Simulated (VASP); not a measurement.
**A VASP study of LaAgSb2 (r2SCAN): structure first, properties next**

What structure and properties does r2SCAN give LaAgSb2, and how near are they to the measured ones? The steps: relaxing cell and atoms (r2SCAN), single point with fields (r2SCAN), band structure (r2SCAN), density of states (r2SCAN), zone-centre phonons (r2SCAN), volume scan with r2SCAN, fit for r2SCAN and relaxing the atoms (r2SCAN), changed input. The start is a computed cell from the Materials Project.

Main program and level: VASP 6.6.1; r2SCAN; plane waves and PAW (La, Ag, Sb).

The experiments to compare with:

“Successive destruction of charge density wave states by pressure in LaAgSb2” (2021, arxiv:2102.04612) reports for LaAgSb2, tetragonal layered, by single-crystal X-ray diffraction (Sb self-flux single crystal, 240 K): lattice constant a 4.3941 ± 0.0018 Å [measured at 240 K, above the CDW transitions]; lattice constant c 10.868 ± 0.006 Å [measured at 240 K, above the CDW transitions].

For LaAgSb2, tetragonal ZrCuSiAs-type (powder in silicone oil, 300 K), “Lattice dynamics of topological Dirac semimetal LaAgSb2 with charge density wave ordering” (2020, arxiv:2008.13248) gives, by synchrotron XRD under pressure: bulk modulus (B0 of tetragonal phase, Birch-Murnaghan with B0' fixed at 4) 67.5 ± 1.7 GPa [equation-of-state fit with B0' fixed at 4]; Raman mode (P3, Eg(3)) 99 cm⁻¹ [Eg mode seen in c-axis backscattering, where it is nominally forbidden; the paper's table …]; Raman mode (P5, A1g(1), out-of-phase La and Sb vibration) 127 cm⁻¹.

### Step 1. Set-up

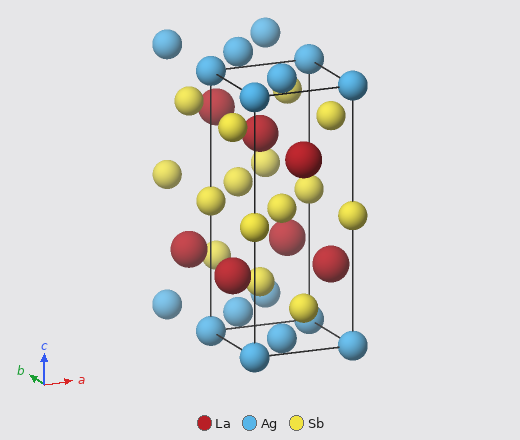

The starting structure, seen slightly off an axis (lanthanum red, silver blue, antimony yellow). 1×2×1 cells are drawn. Some periodic images of atoms are drawn too.

### Step 2. Relaxing cell and atoms (r2SCAN)

Properties are meant for the cell that this level of theory prefers, so cell and atoms are relaxed first (ISIF = 3) until forces and stress are small; EDIFFG sets the threshold. r2SCAN adds the kinetic-energy density, costs more than a GGA and is run with LASPH.

Contents of INCAR:

```
SYSTEM = LaAgSb2
PREC = Accurate
ENCUT = 400
EDIFF = 1E-06
NELM = 100
ISMEAR = 0
SIGMA = 0.05
LREAL = .FALSE.
ALGO = Normal
METAGGA = R2SCAN
LASPH = .TRUE.
NBANDS = 40
LORBIT = 11
LWAVE = .FALSE.
LCHARG = .FALSE.
KPAR = 4
IBRION = 2
NSW = 60
ISIF = 3
EDIFFG = -0.01
```

Contents of POSCAR:

```
LaAgSb2
1.0
    4.4034617500      0.0000000000      0.0000000000
    0.0000000000      4.4034617500      0.0000000000
    0.0000000000      0.0000000000     11.0668197600
La Ag Sb
2 2 4
Direct
    0.0000000000      0.5000000000      0.2629930000
    0.5000000000      0.0000000000      0.7370070000
    0.0000000000      0.0000000000      0.0000000000
    0.5000000000      0.5000000000      0.0000000000
    0.0000000000      0.5000000000      0.8333123600
    0.5000000000      0.0000000000      0.1666876400
    0.0000000000      0.0000000000      0.5000000000
    0.5000000000      0.5000000000      0.5000000000
```

Contents of KPOINTS:

```
Automatic mesh
0
Gamma
5 5 2
0 0 0
```

The projector-augmented-wave data sets are La, Ag and Sb (PBE family, release 64).

Started as:

```sh
mpirun -np 4 vasp_std
```

The log of the run:

```text
[banner, memory and clock lines left out]
running    4 mpi-ranks, on    1 nodes
 distrk:  each k-point on    1 cores,    4 groups
 distr:  one band on    1 cores,    1 groups

 POSCAR found type information on POSCAR LaAgSb
 POSCAR found :  3 types and       8 ions
|                                                                             |
|               ----> ADVICE to this user running VASP <----                  |
|                                                                             |
|     You enforced a specific xc type in the INCAR file but a different       |
|     [... a line on the potential file left out ...]
|     I HOPE YOU KNOW WHAT YOU ARE DOING!                                     |
|                                                                             |

 LDA part: xc-table for (None), standard interpolation
 POSCAR, INCAR and KPOINTS ok, starting setup
 FFT: planning ... GRIDC
 FFT: planning ... GRID_SOFT
 FFT: planning ... GRID
 WAVECAR not read
 entering main loop
       N       E                     dE             d eps       ncg     rms          rms(c)
DAV:   1     0.401633853601E+03    0.40163E+03   -0.20267E+04   960   0.157E+03
DAV:   2    -0.834415484870E+02   -0.48508E+03   -0.45173E+03  1152   0.335E+02
DAV:   3    -0.203949447197E+03   -0.12051E+03   -0.11463E+03  1360   0.168E+02
DAV:   4    -0.226230914676E+03   -0.22281E+02   -0.20924E+02  1864   0.714E+01
DAV:   5    -0.227969668229E+03   -0.17388E+01   -0.17055E+01  1696   0.202E+01    0.110E+01
DAV:   6    -0.211749752965E+03    0.16220E+02   -0.34588E+01  1504   0.418E+01    0.121E+01
DAV:   7    -0.211834894413E+03   -0.85141E-01   -0.47895E+00  1712   0.156E+01    0.694E+00
DAV:   8    -0.211728428467E+03    0.10647E+00   -0.11297E+00  1424   0.701E+00    0.244E+00
DAV:   9    -0.211768483512E+03   -0.40055E-01   -0.23014E-01  1680   0.270E+00    0.616E-01
DAV:  10    -0.211763115065E+03    0.53684E-02   -0.46209E-02  1688   0.168E+00    0.313E-01
DAV:  11    -0.211764945624E+03   -0.18306E-02   -0.16584E-02  1864   0.666E-01    0.131E-01
DAV:  12    -0.211765386890E+03   -0.44127E-03   -0.28032E-03  1680   0.322E-01    0.438E-02
DAV:  13    -0.211765429999E+03   -0.43109E-04   -0.37629E-04  1696   0.116E-01    0.170E-02
DAV:  14    -0.211765431914E+03   -0.19149E-05   -0.75607E-05  1784   0.443E-02    0.111E-02
DAV:  15    -0.211765431783E+03    0.13083E-06   -0.12855E-05  1568   0.192E-02    0.507E-03
DAV:  16    -0.211765430417E+03    0.13659E-05   -0.42238E-06  1256   0.123E-02    0.158E-03
DAV:  17    -0.211765430692E+03   -0.27460E-06   -0.46868E-07   768   0.832E-03
   1 F= -.21176543E+03 E0= -.21176258E+03  d E =-.211765E+03
 curvature:   0.00 expect dE= 0.000E+00 dE for cont linesearch  0.000E+00
 trial: gam= 0.00000 g(F)=  0.432E-03 g(S)=  0.143E-02 ort = 0.000E+00 (trialstep = 0.100E+01)
 search vector abs. value=  0.186E-02
 bond charge predicted
       N       E                     dE             d eps       ncg     rms          rms(c)
DAV:   1    -0.211774767267E+03   -0.93369E-02   -0.26572E-01  1408   0.388E+00    0.658E-01
DAV:   2    -0.211766617240E+03    0.81500E-02   -0.36578E-02  1496   0.162E+00    0.243E-01
DAV:   3    -0.211766286218E+03    0.33102E-03   -0.36671E-03  1608   0.379E-01    0.186E-01
DAV:   4    -0.211766068541E+03    0.21768E-03   -0.10566E-03  1632   0.228E-01    0.442E-02
DAV:   5    -0.211766019423E+03    0.49118E-04   -0.26710E-04  1456   0.119E-01    0.229E-02
DAV:   6    -0.211766015693E+03    0.37300E-05   -0.46808E-05  1648   0.413E-02    0.132E-02
DAV:   7    -0.211766013333E+03    0.23601E-05   -0.47405E-06  1224   0.158E-02    0.474E-03
DAV:   8    -0.211766011498E+03    0.18350E-05   -0.19991E-06   864   0.128E-02    0.136E-03
DAV:   9    -0.211766011292E+03    0.20544E-06   -0.94788E-07   768   0.124E-02
   2 F= -.21176601E+03 E0= -.21176314E+03  d E =-.580601E-03
[...]
3 F= -.21176610E+03 E0= -.21176323E+03  d E =-.671494E-03
[...]
4 F= -.21176642E+03 E0= -.21176357E+03  d E =-.316435E-03
 trial-energy change:   -0.000316  1 .order   -0.000319   -0.000378   -0.000260
 step:   3.0291(harm=  3.0291)  dis= 0.00646  next Energy=  -211.766708 (dE=-0.606E-03)
 bond charge predicted
       N       E                     dE             d eps       ncg     rms          rms(c)
DAV:   1    -0.211766480737E+03   -0.62942E-04   -0.14404E-01  1240   0.288E+00    0.229E-01
DAV:   2    -0.211766821013E+03   -0.34028E-03   -0.11021E-02  1552   0.750E-01    0.984E-02
DAV:   3    -0.211766762679E+03    0.58334E-04   -0.67112E-04  1632   0.195E-01    0.572E-02
DAV:   4    -0.211766740272E+03    0.22407E-04   -0.17361E-04  1672   0.992E-02    0.194E-02
DAV:   5    -0.211766748885E+03   -0.86133E-05   -0.36189E-05  1848   0.371E-02    0.127E-02
DAV:   6    -0.211766752501E+03   -0.36158E-05   -0.37738E-06  1160   0.129E-02    0.546E-03
DAV:   7    -0.211766754600E+03   -0.20992E-05   -0.75522E-07   784   0.936E-03    0.123E-03
DAV:   8    -0.211766754521E+03    0.79056E-07   -0.42498E-07   728   0.977E-03
   5 F= -.21176675E+03 E0= -.21176397E+03  d E =-.652336E-03
 curvature:  -1.80 expect dE=-0.180E-04 dE for cont linesearch -0.321E-05
 trial: gam=-0.02956 g(F)=  0.829E-05 g(S)=  0.173E-05 ort = 0.291E-04 (trialstep = 0.136E+01)
 search vector abs. value=  0.871E-05
 reached required accuracy - stopping structural energy minimisation
```

Wall time 3.6 min (4 MPI ranks of Intel Xeon Platinum 8488C (Sapphire Rapids), shared host); peak memory 1.2 GiB; 14 min of CPU time.

The logs omit lines about the potential files and the build; timing stands in the text.

OUTCAR, selected parts (step 2):

```text
ion  position               nearest neighbor table
   1  0.000  0.500  0.263-   6 3.29   6 3.29   6 3.29   6 3.29   7 3.42   8 3.42   8 3.42   7 3.42

  LATTYP: Found a simple tetragonal cell.
 ALAT       =     4.4034617500
 C/A-ratio  =     2.5132090133

 Subroutine GETGRP returns: Found 16 space group operations
 (whereof  8 operations were pure point group operations)

The static configuration has the point symmetry D_2d.
 The point group associated with its full space group is D_4h.

 Found     12 irreducible k-points:

   k-points           NKPTS =     12   k-points in BZ     NKDIM =     12   number of bands    NBANDS=     40

   dimension x,y,z NGX =    30 NGY =   30 NGZ =   72
   dimension x,y,z NGXF=    60 NGYF=   60 NGZF=  144

   ENCUT  =  400.0 eV  29.40 Ry    5.42 a.u.   7.18  7.18 18.05*2*pi/ulx,y,z

   NELECT =      64.0000    total number of electrons

 k-points in reciprocal lattice and weights: Automatic mesh
   0.00000000  0.00000000  0.00000000       0.020
   0.20000000  0.00000000  0.00000000       0.080
   0.40000000  0.00000000  0.00000000       0.080
   0.20000000  0.20000000  0.00000000       0.080
   0.40000000  0.20000000  0.00000000       0.160
   0.40000000  0.40000000  0.00000000       0.080
   0.00000000  0.00000000  0.50000000       0.020
   0.20000000  0.00000000  0.50000000       0.080
   0.40000000  0.00000000  0.50000000       0.080
   0.20000000  0.20000000  0.50000000       0.080
   0.40000000  0.20000000  0.50000000       0.160
   0.40000000  0.40000000  0.50000000       0.080

 average (electrostatic) potential at core
       1-102.0170       2-102.0170       3 -76.2259       4 -76.2259       5 -89.0292
       6 -89.0292       7 -89.5338       8 -89.5338

 E-fermi :   7.7767

 k-point     1 :       0.0000    0.0000    0.0000
  band No.  band energies     occupation
    ...
     26       4.7766      2.00000
     27       6.6151      2.00000
     28       6.6151      2.00000
     29       6.8881      2.00000
     30       7.1362      2.00000
     31       8.2188      0.00000
     32       8.2188      0.00000
     33       8.4706      0.00000
     34       9.5427      0.00000
     35       9.9865      0.00000
    ...

 k-point     2 :       0.2000    0.0000    0.0000
  band No.  band energies     occupation
    ...
     28       6.4512      2.00000
     29       6.6940      2.00000
     30       7.4064      2.00000
     31       7.5659      2.00000
     32       7.6645      1.99849
     33       9.2287      0.00000
     34       9.5367      0.00000
     35       9.6015      0.00000
     36       9.6452      0.00000
     37       9.8358      0.00000
    ...

 k-point     3 :       0.4000    0.0000    0.0000
  band No.  band energies     occupation
    ...
     28       6.5666      2.00000
     29       6.7912      2.00000
     30       6.9014      2.00000
     31       6.9270      2.00000
     32       7.1667      2.00000
     33       7.9449      0.00000
     34       8.4385      0.00000
     35       9.5838      0.00000
     36      10.0325      0.00000
     37      10.1187      0.00000
    ...

  Total       -0.0035122     -0.0035122      0.0161685      0.0000000     -0.0000000      0.0000000
  in kB       -0.0261793     -0.0261793      0.1205167      0.0000000     -0.0000000      0.0000000
  external PRESSURE =       0.0227194 kB  Pullay stress =       0.0000000 kB

  energy-cutoff  :      400.00
  volume of cell :      214.95
      direct lattice vectors                 reciprocal lattice vectors
     4.411836987  0.000000000  0.000000000     0.226662953  0.000000000 -0.000000000
     0.000000000  4.411836987  0.000000000     0.000000000  0.226662953  0.000000000
     0.000000000  0.000000000 11.043203488    -0.000000000  0.000000000  0.090553434

 POSITION                                       TOTAL-FORCE (eV/Angst)
 -----------------------------------------------------------------------------------
      0.00000      2.20592      2.89699        -0.000000      0.000000     -0.009068
      2.20592      0.00000      8.14621         0.000000      0.000000      0.009068
      0.00000      0.00000     11.04320         0.000000      0.000000      0.000000
      2.20592      2.20592     11.04320        -0.000000      0.000000      0.000000
      0.00000      2.20592      9.19407        -0.000000      0.000000     -0.001913
      2.20592      0.00000      1.84914         0.000000     -0.000000      0.001913
      0.00000      0.00000      5.52160         0.000000     -0.000000      0.000000
      2.20592      2.20592      5.52160         0.000000      0.000000      0.000000
 -----------------------------------------------------------------------------------
    total drift:                                0.000000      0.000000      0.000000

  FREE ENERGIE OF THE ION-ELECTRON SYSTEM (eV)
  ---------------------------------------------------
  free  energy   TOTEN  =      -211.7667545211 eV

  energy  without entropy=     -211.7611918513  energy(sigma->0) =     -211.76397319

 reached required accuracy - stopping structural energy minimisation

 total charge
# of ion       s       p       d       f       tot
--------------------------------------------------
    1        1.981   5.669   0.686   0.128   8.463
    2        1.981   5.669   0.686   0.128   8.463
    3        0.403   0.325   9.169   0.000   9.897
    4        0.403   0.325   9.169   0.000   9.897
    5        1.100   1.377   0.026   0.000   2.503
    6        1.100   1.377   0.026   0.000   2.503
    7        1.156   1.239   0.030   0.000   2.425
    8        1.156   1.239   0.030   0.000   2.425
--------------------------------------------------
tot          9.280  17.219  19.822   0.256  46.577

[... 3 further parts left out ...]
```

The k-mesh is coarse for a metal. The PAW data sets were made with PBE, which is usual practice but a small mismatch for other functionals. The run keeps the 16 symmetry operations of its start, so it cannot find a distortion of lower symmetry.

Step by step:

| step | energy less that of the first step (eV) | largest force (eV/Å) | pressure (GPa) | volume (Å³) |
| --- | --- | --- | --- | --- |
| 1 | 0.0000 | 0.0549 | 0.19 | 214.59 |
| 2 | -0.0006 | 0.0284 | -0.15 | 215.59 |
| 3 | -0.0007 | 0.0337 | -0.06 | 215.32 |
| 4 | -0.0010 | 0.0240 | -0.04 | 215.21 |
| 5 | -0.0013 | 0.0091 | 0.00 | 214.95 |

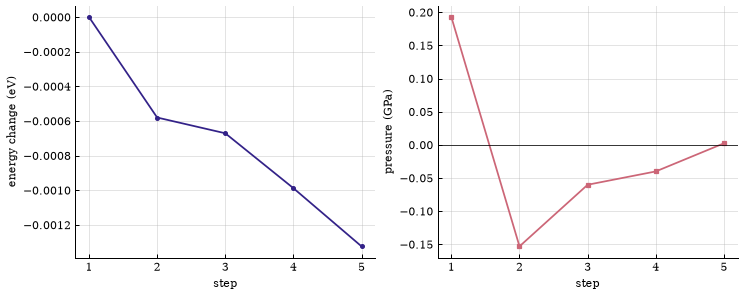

Energy and pressure along the relaxation.

| conventional cell, symmetrised | before | after | change |
| --- | --- | --- | --- |
| a (Å) | 4.403 | 4.412 | +0.2 % |
| b (Å) | 4.403 | 4.412 | +0.2 % |
| c (Å) | 11.067 | 11.043 | -0.2 % |
| volume (Å³/atom) | 26.82 | 26.87 | +0.2 % |

Final coordinates:

```xyz
8
Lattice="4.4118 0.0000 0.0000 0.0000 4.4118 0.0000 0.0000 0.0000 11.0432" Properties=species:S:1:pos:R:3 pbc="T T T"
La    0.0000    2.2059    2.8970
La    2.2059    0.0000    8.1462
Ag    0.0000    0.0000    0.0000
Ag    2.2059    2.2059    0.0000
Sb    0.0000    2.2059    9.1941
Sb    2.2059    0.0000    1.8491
Sb    0.0000    0.0000    5.5216
Sb    2.2059    2.2059    5.5216
```

Numbers from this step:

```yaml
electrons: 64
bands: 40
irreducible_k_points: 12
symmetry_operations: 16
free_energy_toten: -211.7668 eV
energy_at_zero_smearing: -211.7640 eV
fermi_energy: 7.777 eV
pressure: 0.002272 GPa
metallic: yes
scf_cycles_over_all_ionic_steps: 49
```

It ends with a largest force of 0.009 eV/Å and a pressure of 0.00 GPa.

(Part 1 of 7 ends here.)

[Lines on the potential files, build, host, timing and source positions are cut from VASP's logs without a mark.]

[Logs are printed without paths, hosts, clocks, repeated set-up lines and the standing remarks that a program may print on its own settings, such as how far it seeks lower states.]

[Hosts, paths, dates, database ids (printed as entryN), source tags and the programs' standing remarks are cut or masked in the printed files.]

[A measured line is paired with the nearest computed mode of its activity, which favours agreement.]

[In band tables of VASP the shares of atoms and orbitals are scaled to a sum of 1 inside the atoms' spheres.]
